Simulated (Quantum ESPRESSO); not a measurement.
# LuC₂: near-edge structure at the C K edge

LuC₂ (space group Immm, No. 71); a = 3.556 Å, b = 4.674 Å and c = 4.863 Å. The nearest neighbour of the absorbing C atom is C at 1.31 Å. Quantum ESPRESSO's XSpectra gave the spectrum, with LDA and dipole transitions into the empty bands. One of the 12 atoms of the repeated cell carries a core hole, and the excited electron sits in the lowest empty state. Each line is drawn as a Lorentzian of 0.4 eV half width that widens to 1.75 eV at 25 eV.

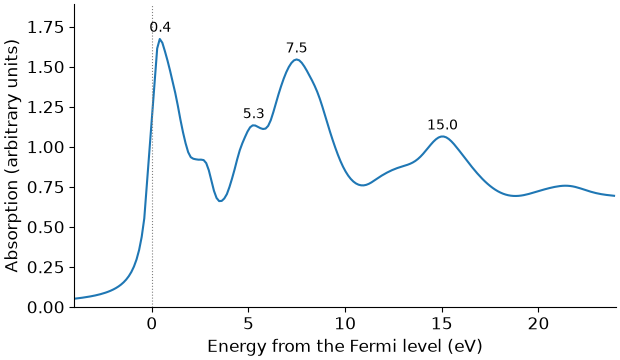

The curve peaks 0.4 eV above the Fermi level; further maxima stand at 5.3 eV, 7.5 eV, 15.0 eV and 21.4 eV. Half of the greatest height is reached at −0.2 eV. Only 5.9 Å part a hole from its images, so a larger cell could change the shape somewhat. The run says nothing on whether this crystal structure is the stable one.

Values given without a source come from calculations.

What the underlying runs cost (LDA, LuC2, cutoff 43 Ry), all on 4 MPI ranks of Arm Neoverse V1, shared host:

| program | run | atoms | k-mesh | core hole | wall time |
| --- | --- | --- | --- | --- | --- |
| Quantum ESPRESSO's pw.x | SCF | 3 | 9×9×9 | – | 9.5 s |
| Quantum ESPRESSO's pw.x | SCF | 12 | 5×5×5 | XCH | 55 s |
| Quantum ESPRESSO's xspectra.x | absorption spectrum | 12 | 6×6×6 | XCH | 7.4 min |

Each time is that of one step. Some steps read the files of earlier runs, which need not all be listed here.

[This study's Quantum ESPRESSO runs used version 7.5.]
